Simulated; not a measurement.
Single-point calculation, with input and output: C$_{2}$H$_{5}$Si$_{2}$ (charge +1)

C$_{2}$H$_{5}$Si$_{2}$, charge +1, computed with RKS PBE-D4/def2-TZVPP.

The geometry comes from this level: PBE0-D4/def2-TZVP.

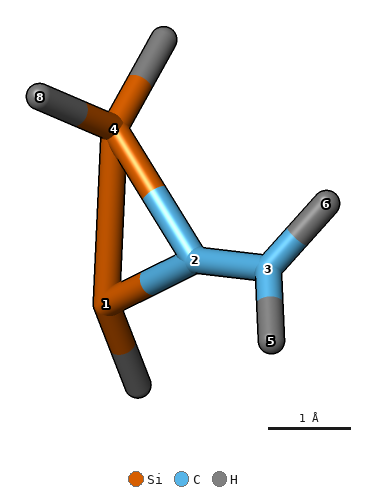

*The input geometry (stick view, seen at a tilt; atoms are numbered from 1 in the order of the input).*

## Input file
```yaml
crystal:
  periodic: [false, false, false]
  atoms:
    - {symbol: Si, position_ang: [1.236192, -1.271210, -0.149895]}
    - {symbol: C, position_ang: [0.274828, 0.195321, -0.340512]}
    - {symbol: C, position_ang: [-0.086094, 1.371189, -0.844106]}
    - {symbol: Si, position_ang: [-0.481317, -0.837618, 1.200470]}
    - {symbol: H, position_ang: [0.651797, 2.067861, -1.240221]}
    - {symbol: H, position_ang: [-1.122981, 1.702249, -0.859402]}
    - {symbol: H, position_ang: [1.704366, -2.100366, -1.289654]}
    - {symbol: H, position_ang: [-0.154956, -0.047609, 2.401019]}
    - {symbol: H, position_ang: [-1.778529, -1.545753, 1.188440]}
basis:
  gaussian: {orbitals: def2-TZVPP}
total_charge: 1
hamiltonian: {xc: pbe, dispersion: d4}
```

Launch command:
```bash
dft run in.yaml --threads 2 --pin off --events-out ev --progress --plain --max-ram 4352MiB
```

## The program's output
```
Functional definition: PBE
  name "PBE"
  cite "Perdew, Burke & Ernzerhof, Phys. Rev. Lett. 77, 3865 (1996) doi:10.1103/PhysRevLett.77.3865"
  parent pbe
  parameter kappa = 0.804
  parameter beta = 0.06672455060314922
  exchange = pbe_x(kappa = kappa, mu = beta*pi^2/3)
  correlation = pbe_c(beta = beta)
1231 factors; their error is unknown
mean field evaluation 1: about -17864.5237 eV, gradient 9.9e1 eV
mean field evaluation 2: about -17654.5742 eV, gradient 2.0e2 eV
mean field evaluation 4: about -17882.6656 eV, gradient 5.0e1 eV
mean field evaluation 8: about -17890.5755 eV, gradient 8.9e-1 eV
mean field evaluation 16: about -17890.5370 eV, gradient 1.8e-3 eV
mean field -17890.53698289 eV, -657.4651074797 hartree, gradient 7.4e-5 eV, S^2 0.000000; 0 other end points of the search recorded, 0 dependent functions left out
reference -17890.53702858 eV, -657.4651091587 hartree; 22, 22 occupied and 194, 194 virtual orbitals, 1231 factors
Total energy: -17890.73415902 eV, -657.4723535687 hartree
```

## Results in brief

```csv
quantity,value
outcome,converged
total energy,−17890.7342 eV
mean-field energy,−17890.5370 eV
dispersion energy,−0.1971 eV
SCF solution under orbital rotations,stable
hardware,"2 threads of Arm Neoverse V2, 95 GiB of memory available, shared host"
wall time,2.7 s (CPU time 4.6 s)
peak memory,0.25 GiB
```
